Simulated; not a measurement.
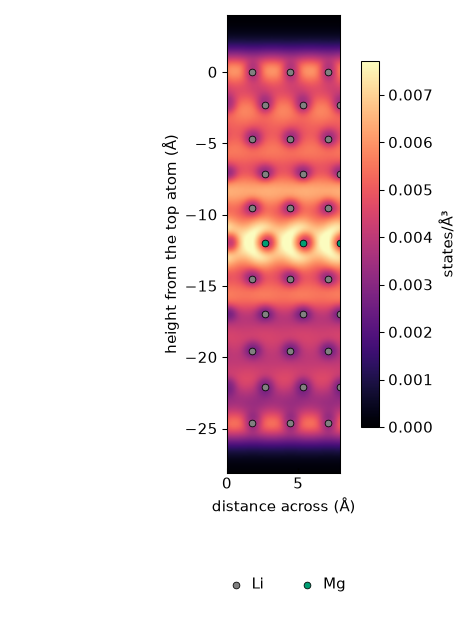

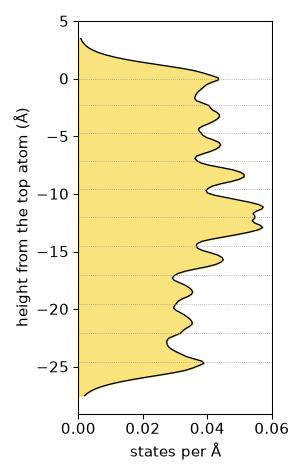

Density of all states between −0.50 and −0.25 eV (zero: the Fermi level) of Li5Mg(001) (P-6m2 bulk, the cell from a database of computed structures, not from a measurement, 11 atomic planes (those closer than 0.6 Å count as one), 25 Å, Li-terminated, slab composition Li10Mg): side view, averaged along the second cell vector, and the full density summed over planes, the part near the nuclei included (dotted lines mark the atomic planes).

The first picture shows the smooth PAW orbitals' density alone; the shares below count all of it.

Method: DFT LDA, scalar-relativistic, plane waves, PAW. Cutoff 420 eV, 27 × 27 k-points, Gaussian smearing 0.1 eV, dipole correction. The slab is a cut without reconstruction beyond its cell, at the source's lattice constants, with its lower half held fixed and the rest relaxed. No spin polarisation. The run couldn't confirm all of its levels under its output density.

Where in the slab do these states sit?

The window holds 1.1 states per cell. Shares by plane (space cut midway between planes), top to bottom: Li 10 %, Li 9 %, Li 9 %, Li 9 %, Li 10 %, Mg 13 %, Li 10 %, Li 8 %, Li 7 %, Li 7 %, Li 9 %; the outer planes' shares include the vacuum, and density in a gap between layers is shared out between the planes on either side.

Run times: of two timed runs behind this (inputs of 11 atoms), the shorter took 3 min of wall time and the longer 3.7 min, on one thread of Arm Neoverse N1. Of these: LDA relaxation, 3.7 min. Launch command: `dft run input.yaml --threads 1 --pin off --max-ram 2211MiB --backend cpu --events-out ev --progress --plain --runs-dir out`. The hosts were shared, and the program was a development build.
